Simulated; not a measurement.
# MgNi3C: single-point calculation (part 1 of 2)

The run: single-point calculation of MgNi3C (Pm-3m, 10 atoms in the cell). Method and program: DFT PBE, scalar-relativistic, plane waves, PAW, spin-polarised.

The structure derives from an entry of the Crystallography Open Database. Figures and captions count atoms from 1; the log counts them from 0 in places.

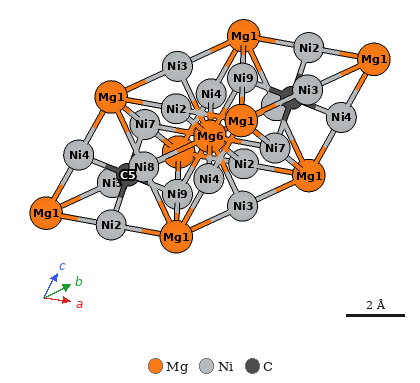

Fig. 1: The input geometry (ball-and-stick view of the cell of the calculation, seen at an oblique angle; atoms are numbered from 1 in the order of the input).

Input
```yaml
crystal:
  lattice:
    - [0.0, 3.8187402655, 3.8187402655]
    - [3.8187402655, 0.0, 3.8187402655]
    - [3.8187402655, 3.8187402655, 0.0]
  atoms:
    - { symbol: Mg, position: [0.0, 0.0, 0.0] }
    - { symbol: Ni, position: [0.5, 0.0, 0.0], spin: 0.8 }
    - { symbol: Ni, position: [0.0, 0.5, 0.0], spin: 0.8 }
    - { symbol: Ni, position: [0.0, 0.0, 0.5], spin: 0.8 }
    - { symbol: C, position: [0.25, 0.25, 0.25] }
    - { symbol: Mg, position: [0.5, 0.5, 0.5] }
    - { symbol: Ni, position: [1.0, 0.5, 0.5], spin: -0.8 }
    - { symbol: Ni, position: [0.5, 1.0, 0.5], spin: -0.8 }
    - { symbol: Ni, position: [0.5, 0.5, 1.0], spin: -0.8 }
    - { symbol: C, position: [0.75, 0.75, 0.75] }
basis:
  ecutwfc: 420
  ecutrho_ratio: 4
kpoints:
  mp_grid: { grid: [8, 8, 8] }
hamiltonian:
  xc: pbe
scf:
  occupations: { method: gaussian, width: 0.05 }
  lower_state_search: "off"
output:
  forces: true
  stress: true
  eigenvalues: true
  populations: true
magnetization:
  spin_polarized: true
```

Machine: 2 threads of Intel Xeon (Granite Rapids), 32 GiB of memory available, shared host.

Run as:
```bash
dft run input.yaml --threads 2 --pin off --max-ram 5120MiB --backend cpu --events-out ev --progress --plain --runs-dir out
```

Output
```
Engine: dft, x86_64-unknown-linux-gnu
Pseudopotentials: kind: paw
Pseudopotential: Mg, paw, valence charge 10, recommended cutoff 420 eV (normal), Mg.paw
Pseudopotential: Ni, paw, valence charge 18, recommended cutoff 420 eV (normal), Ni.paw
Pseudopotential: C, paw, valence charge 4, recommended cutoff 420 eV (normal), C.paw
Functional definition: PBE
  parameter kappa = 0.804
  parameter beta = 0.06672455060314922
  exchange = pbe_x(kappa = kappa, mu = beta*pi^2/3)
  correlation = pbe_c(beta = beta)
Crystal: 10 atoms, lattice volume = 111.376 Å³
Basis set: ecut = 420 eV, 2109 PW (Γ), exchange–correlation on 80×80×80 points (8 copies of the dense FFT grid, shifted against one another)
Bands: 85, of which v1, the nominal top of the filled ones, is band 68 counted from 1 (67 counted from 0)
Symmetry: 12 space group operations
Space group: R-3m (ITA 166), of the structure as read, at distance tolerance 4.8e-5 Å
Magnetic group: BNS 166.102 (UNI 1332), of the structure as read, at distance tolerance 4.8e-5 Å
k-points: 65 of 512
Non-local potential: Mg, projectors of the file, l = 0: 3, l = 1: 2, l = 2: 1
Non-local potential: Ni, projectors of the file, l = 0: 3, l = 1: 2, l = 2: 3, l = 3: 1
Non-local potential: C, projectors of the file, l = 0: 2, l = 1: 2, l = 2: 1
PAW form: soft (Blöchl's): semilocal exchange-correlation on the pseudo side does not see the compensation charge
PAW one-centre angular grid: Mg, 110 points (default); XC on 64 Gauss nodes
PAW one-centre angular grid: Ni, 590 points (default); XC on 64 Gauss nodes
PAW one-centre angular grid: C, 110 points (default); XC on 64 Gauss nodes
Initial density: superposition of atomic densities (chi_scale 0.1, normalization cell, long waves kept (reshape's long-wave potential 0.01 eV rms))
Starting moments: Σ|m| = 4.8 μB on 6 of 10 sites
Starting magnetic order: antiferromagnet; a translation exchanges its spin sublattices: spin-degenerate at every k-point
Initial wavefunctions: pseudopotential atomic-orbital guess
Functional: x = pbe(κ = 0.804, μ = 0.2195149727645171), c = pbe(β = 0.06672455060314922)
iter 1 solved again at ethr=2.63e-3 eV; its pass at ethr=3.10e-3 eV (dr2=3.58e0 eV) is discarded
SCF iter   1: F=—  HF=-39389.401185 eV  |F-HF|=—  |Δ(HF+E_count)|=         —  Δρ=6.15e-2 (↑6.15e-2 ↓6.15e-2)  dr2=3.56e0  dr2_m=2.25e0  M=0.000 μB ∫|m|=1.930 μB  β_m=0.30  ethr=2.63e-3  ⟨swp⟩=1.7  Hψ=23717  notcnv=0
preconditioner: auto → Kerker (q_TF=auto, 2.821 Å⁻¹)  [metal: Δε(μ)=0.002 eV  Ē_g=8.625 eV  σ=0.050 eV  W_gap=0.03  n_scr=50 (ndim 8)  ℏωp=29.9 eV  f_vac=0.000  D(μ)=13.50/eV (n_scr^D=180)]
spin=Collinear: Kerker preconditioning applied to the charge; magnetization (m = ρ↑ − ρ↓) channel mixes plain (no charge-response kernel on spin).
SCF iter   2: F=—  HF=-39389.201433 eV  |F-HF|=—  |Δ(HF+E_count)|=   2.00e-1  Δρ=4.35e-2 (↑4.35e-2 ↓4.35e-2)  dr2=1.24e0  dr2_m=1.38e0  M=0.000 μB ∫|m|=1.754 μB  β_m=0.30  ethr=2.62e-3  ⟨swp⟩=2.0  Hψ=6619  notcnv=0
SCF iter   3: F=—  HF=-39389.077491 eV  |F-HF|=—  |Δ(HF+E_count)|=   1.24e-1  Δρ=3.29e-2 (↑3.29e-2 ↓3.29e-2)  dr2=4.67e-1  dr2_m=9.78e-1  M=0.000 μB ∫|m|=1.503 μB  β_m=0.30  ethr=9.13e-4  ⟨swp⟩=2.0  Hψ=6807  notcnv=0  defer=628
SCF iter   4: F=—  HF=-39389.055385 eV  |F-HF|=—  |Δ(HF+E_count)|=   2.21e-2  Δρ=2.56e-2 (↑2.56e-2 ↓2.56e-2)  dr2=8.98e-2  dr2_m=6.54e-1  M=0.000 μB ∫|m|=1.330 μB  β_m=0.30  ethr=3.44e-4  ⟨swp⟩=2.0  Hψ=7080  notcnv=0  defer=641
SCF iter   5: F=—  HF=-39389.075804 eV  |F-HF|=—  |Δ(HF+E_count)|=   2.04e-2  Δρ=2.08e-2 (↑2.08e-2 ↓2.08e-2)  dr2=1.64e-2  dr2_m=4.35e-1  M=0.000 μB ∫|m|=1.190 μB  β_m=0.30  ethr=6.60e-5  ⟨swp⟩=2.0  Hψ=7688  notcnv=0  defer=641
SCF iter   6: F=—  HF=-39389.104575 eV  |F-HF|=—  |Δ(HF+E_count)|=   2.88e-2  Δρ=1.76e-2 (↑1.76e-2 ↓1.76e-2)  dr2=1.80e-2  dr2_m=3.09e-1  M=0.000 μB ∫|m|=1.048 μB  β_m=0.30  ethr=1.21e-5  ⟨swp⟩=1.8  Hψ=6693  notcnv=0  defer=630
SCF iter   7: F=—  HF=-39389.119160 eV  |F-HF|=—  |Δ(HF+E_count)|=   1.46e-2  Δρ=1.49e-2 (↑1.49e-2 ↓1.49e-2)  dr2=8.39e-4  dr2_m=2.27e-1  M=0.000 μB ∫|m|=0.917 μB  β_m=0.30  ethr=1.21e-5  ⟨swp⟩=2.0  Hψ=7432  notcnv=0  defer=631
SCF iter   8: F=—  HF=-39389.133158 eV  |F-HF|=—  |Δ(HF+E_count)|=   1.40e-2  Δρ=1.28e-2 (↑1.28e-2 ↓1.28e-2)  dr2=7.76e-4  dr2_m=1.66e-1  M=0.000 μB ∫|m|=0.804 μB  β_m=0.30  ethr=6.17e-7  ⟨swp⟩=2.0  Hψ=8642  notcnv=0  defer=631
SCF iter   9: F=—  HF=-39389.143844 eV  |F-HF|=—  |Δ(HF+E_count)|=   1.07e-2  Δρ=1.09e-2 (↑1.09e-2 ↓1.09e-2)  dr2=1.76e-4  dr2_m=1.22e-1  M=0.000 μB ∫|m|=0.706 μB  β_m=0.30  ethr=5.71e-7  ⟨swp⟩=2.0  Hψ=9360  notcnv=0  defer=631
Mixer restart at iter 9: flushing history
spin-set hold released at iteration 9 (site moments contracting): the magnetisation degrees of freedom join the quasi-Newton model from the next iteration; the mixer history was flushed
SCF iter  10: F=—  HF=-39389.151216 eV  |F-HF|=—  |Δ(HF+E_count)|=   7.37e-3  Δρ=9.38e-3 (↑9.38e-3 ↓9.38e-3)  dr2=1.59e-4  dr2_m=8.99e-2  M=0.000 μB ∫|m|=0.621 μB  β_m=0.36  ethr=1.29e-7  ⟨swp⟩=2.1  Hψ=8805  notcnv=0  defer=631
SCF iter  11: F=—  HF=-39389.168368 eV  |F-HF|=—  |Δ(HF+E_count)|=   1.72e-2  Δρ=4.48e-3 (↑4.48e-3 ↓4.48e-3)  dr2=4.09e-4  dr2_m=2.03e-2  M=0.000 μB ∫|m|=0.324 μB  β_m=0.63  ethr=1.17e-7  ⟨swp⟩=3.0  Hψ=11715  notcnv=0  defer=631
SCF iter  12: F=—  HF=-39389.174227 eV  |F-HF|=—  |Δ(HF+E_count)|=   5.86e-3  Δρ=7.79e-4 (↑7.79e-4 ↓7.79e-4)  dr2=1.01e-3  dr2_m=1.98e-4  M=0.000 μB ∫|m|=0.052 μB  β_m=0.56  ethr=1.17e-7  ⟨swp⟩=3.0  Hψ=11772  notcnv=0  defer=631
SCF iter  13: F=—  HF=-39389.174155 eV  |F-HF|=—  |Δ(HF+E_count)|=   7.16e-5  Δρ=3.73e-4 (↑3.73e-4 ↓3.73e-4)  dr2=1.90e-4  dr2_m=7.51e-5  M=0.000 μB ∫|m|=0.034 μB  β_m=0.75  ethr=1.17e-7  ⟨swp⟩=2.8  Hψ=9463  notcnv=0  defer=631
SCF iter  14: F=—  HF=-39389.174256 eV  |F-HF|=—  |Δ(HF+E_count)|=   1.01e-4  Δρ=7.47e-5 (↑7.47e-5 ↓7.47e-5)  dr2=6.72e-6  dr2_m=3.17e-6  M=0.000 μB ∫|m|=0.007 μB  β_m=0.87  ethr=1.17e-7  ⟨swp⟩=2.0  Hψ=7190  notcnv=0  defer=631
SCF iter  15: F=—  HF=-39389.174257 eV  |F-HF|=—  |Δ(HF+E_count)|=   5.47e-7  Δρ=6.77e-5 (↑6.77e-5 ↓6.77e-5)  dr2=1.12e-5  dr2_m=4.43e-7  M=0.000 μB ∫|m|=0.002 μB  β_m=0.89  ethr=4.94e-9  ⟨swp⟩=2.0  Hψ=7730  notcnv=0  defer=633
SCF iter  16: F=—  HF=-39389.174256 eV  |F-HF|=—  |Δ(HF+E_count)|=   1.19e-6  Δρ=7.49e-6 (↑7.49e-6 ↓7.49e-6)  dr2=1.17e-7  dr2_m=1.84e-8  M=0.000 μB ∫|m|=0.000 μB  β_m=0.88  ethr=4.94e-9  ⟨swp⟩=2.0  Hψ=6839  notcnv=0  defer=633
iter 17 did not close the SCF: its close was put off for a magnetic moment that had not settled (scf_convergence_deferred on its scf_iter line)
SCF iter  17: F=-39389.174256 eV  HF=-39389.174256 eV  |F-HF|=1.36e-8  |Δ(HF+E_count)|=   1.22e-8  Δρ=2.99e-6 (↑2.99e-6 ↓2.99e-6)  dr2=2.06e-8  dr2_m=5.34e-10  M=0.000 μB ∫|m|=0.000 μB  β_m=0.94  ethr=7.35e-11  ⟨swp⟩=9.6  Hψ=25061  notcnv=0
SCF iter  18: F=-39389.174256 eV  HF=-39389.174256 eV  |F-HF|=2.18e-10  |Δ(HF+E_count)|=  7.86e-10  Δρ=3.79e-7 (↑3.79e-7 ↓3.79e-7)  dr2=2.93e-10  dr2_m=3.23e-11  M=0.000 μB ∫|m|=0.000 μB  ethr=1.51e-11  ⟨swp⟩=2.0  Hψ=15951  notcnv=0
WARN: the starting moments were not kept: the SCF closed with an absolute magnetisation of 5.4e-6 μB, where they sum to 4.8 μB in size (6 sites). That is at most 0.1 of that sum. Measured as dr2_m measures the in/out step, that magnetisation stands 4.7e-12 eV from none, at or under the dr2_threshold of 1.0e-7 eV: it is no larger than a step whose dr2_m would equal this threshold. The system may hold no moment; this SCF shows only that its start led to no more than that. To try another start: raise the starting moments (crystal.atoms[].spin, magnetization.per_species, magnetization.initial_magnetization, or on a non-collinear deck that types none of these the spinor_matrix: blocks that start its atoms; where the total moment is fixed, keep their sum and leave initial_magnetization as it is; typed ones take the place of any that the run laid by itself, positive ones on a crystal's lanthanoids without a Hubbard term where scf.initial_density.shell_occupations: [] is typed) or, if the notice of its spin-set hold's release reads "site moments contracting" or "site moments show no strong build", lengthen the hold (scf.mixing.spin_hold: { on: { confirm: 4 } }). Each may lead to a state that holds a moment. A second SCF, from the converged charge density, with the starting moments and any scf.initial_density.shell_occupations laid on it anew, would have followed, and was not run: the deck does not ask for one (magnetization.retry_lost_moments is false, the default). To let it run, set magnetization.retry_lost_moments: true and run the deck again, where that key's refused combinations let it; where memory then withholds it, that run's warning says so.
SCF 1 converged in 18 iterations: F = -39389.174256 eV  dr2 = 2.93e-10
  greatest PAW one-centre occupation: 1.001 electrons in one spin orbital (limit 2), on the Ni atom at site 6 (counted from 0), in its partial waves of l = 1
```

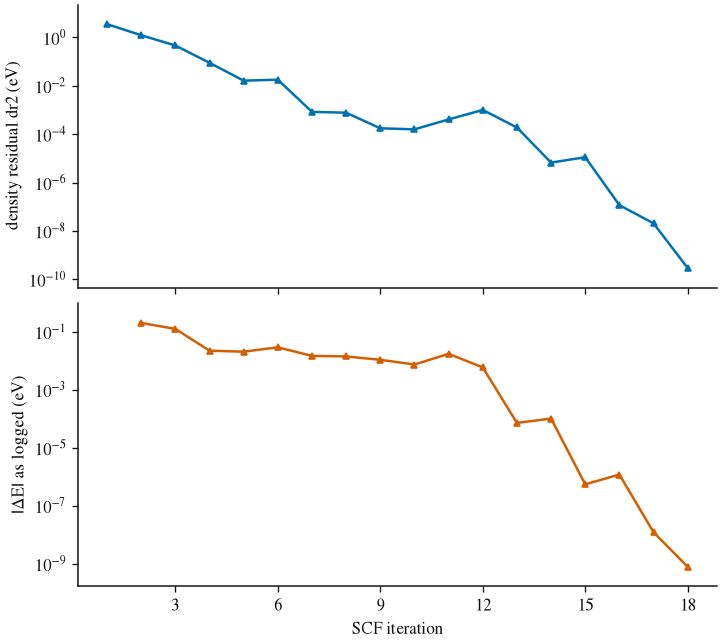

Fig. 2: Convergence of the self-consistent field: density residual dr2 and size of the energy change against the SCF iteration. The residual falls unevenly and jumps up by a factor of two or more 2 times on the way down.

```
SCF converged after 18 iterations
Magnetization: 0.0000 μB (68.0000 up, 68.0000 down)
Absolute magnetization: 0.0000 μB (∫|ρ↑−ρ↓|, with the PAW one-centre terms)
Spin contamination: 0.0000 ħ² per cell (⟨S²⟩ above its minimum at these occupations)
Per-site moments (μB) at R_I (Å): [(1.7342010835469984e-9, 1.1138560691466313), (-1.6843572224293832e-7, 0.7876151797593749), (-1.6843572249472588e-7, 0.7876151797593749), (-1.6843572294264696e-7, 0.7876151797593749), (7.202331811538044e-17, 0.7876151797593749), (-1.7342010835469984e-9, 1.1138560691466313), (1.6843572224293838e-7, 0.7876151797593748), (1.6843572249472583e-7, 0.7876151797593748), (1.68435722942647e-7, 0.7876151797593748), (-7.202335724484618e-17, 0.7876151797593748)]
Free energy (F): -39389.174256 eV
Harris-Foulkes:  -39389.174256 eV  (|F-HF|=2.18e-10)
Internal energy: -39389.157314 eV  (E = F + TS)
E sigma→0 (E₀):  -39389.165785 eV
Entropy (-TS):   -0.016942 eV (-1.694 meV/atom)
Fermi energy:    14.349584 eV
```

Timing: the PBE single point behind this (10 atoms in its input) took 20 s of wall time on 2 threads of Intel Xeon 6975P-C (Granite Rapids). The machine was shared, so the time is rough. The program was a development build.
